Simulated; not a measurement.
# Cs vacancy in CsCaBr₃: how the atoms around it move

A Cs vacancy in CsCaBr₃, a crystal with space group Pm3̄m: charge state +1, in a supercell of 39 atoms whose total spin moment was set to 2 μB. The atoms were relaxed with PBEsol.

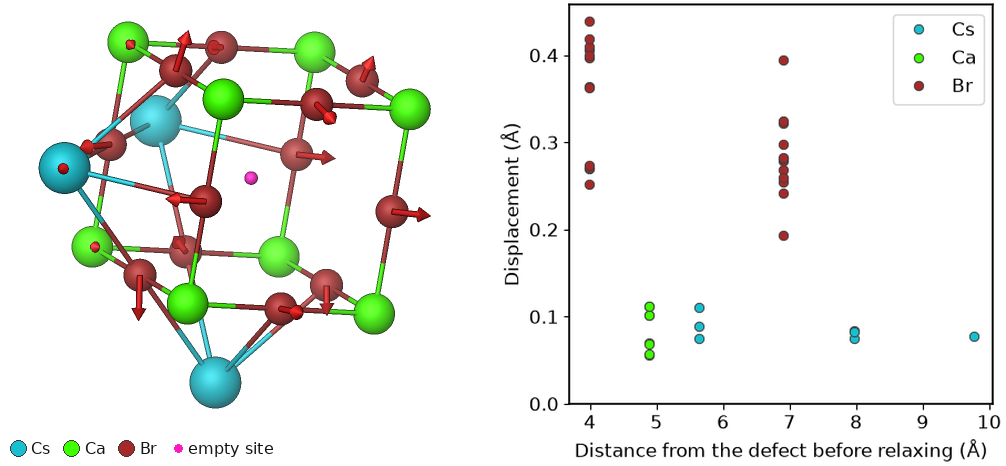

Left: the surroundings of the defect before relaxing, with arrows 3 times as long as the displacements. Right: how far each atom moves.

The nearest neighbours of the empty site are twelve Br. Their distance from it grows from 3.99 to 4.21 Å on average. They don't all do so alike: afterwards they lie between 4.11 and 4.30 Å away. The largest displacement is 0.44 Å; beyond 5.6 Å, half the shortest distance between a defect and its periodic image, no atom moves by more than 0.40 Å.

Run time: 2.4 min on 4 threads of Arm Neoverse V2, shared host (relaxation of atoms, PBEsol, spin-polarised, Cs7Ca8Br24, 39 atoms, charge +1, k-mesh 1×1×1, cutoff 420 eV).
